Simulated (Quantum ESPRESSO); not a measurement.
# The Al K edge of Al₂Ru, by direction of the field

Al₂Ru, tetragonal, space group I4/mmm (No. 139), a = 3.121 Å and c = 8.444 Å. The nearest neighbours of the Al atom in question are five Ru at 2.58 to 2.88 Å and nine Al at 2.69 to 3.12 Å. The Al K edge was computed with LDA in Quantum ESPRESSO's XSpectra, from dipole transitions into the empty bands. One of the 15 atoms of the repeated cell carries a core hole, and the excited electron sits in the lowest empty state. The lines are broadened by a Lorentzian of 0.4 eV half width that widens to 1.75 eV at 25 eV.

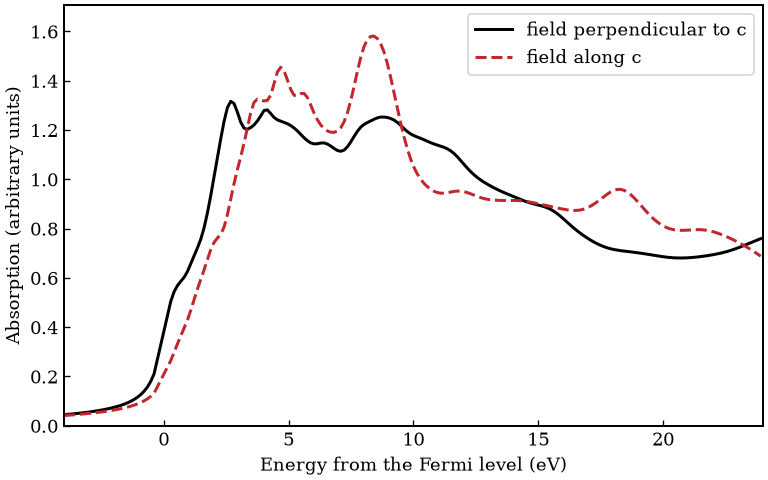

The highest maximum belongs to the field along c, at 8.4 eV; the curve for the field perpendicular to c peaks at 2.7 eV with 83 % of that height. The 1s level is round, so the dependence on direction comes from the empty p states alone. The curves are means over the equivalent atoms of the cell. The holes repeat every 6.5 Å, close enough that they may still act on each other. The structure is taken as given: this run doesn't tell whether it is the form that the compound takes at room conditions.

Run times and hardware (LDA, Al2Ru, cutoff 52 Ry), all on 4 MPI ranks of Arm Neoverse V2, shared host:

| program | run | atoms | k-mesh | core hole | wall time |
| --- | --- | --- | --- | --- | --- |
| Quantum ESPRESSO's pw.x | SCF | 3 | 12×12×12 | – | 33 s |
| Quantum ESPRESSO's pw.x | SCF | 15 | 5×5×5 | XCH | 94 s |
| Quantum ESPRESSO's xspectra.x | absorption spectrum | 15 | 6×6×6 | XCH | 10 min |

Each time is that of one step. Some steps read the files of earlier runs, which need not all be listed here.

[This study's Quantum ESPRESSO runs used version 7.5.]
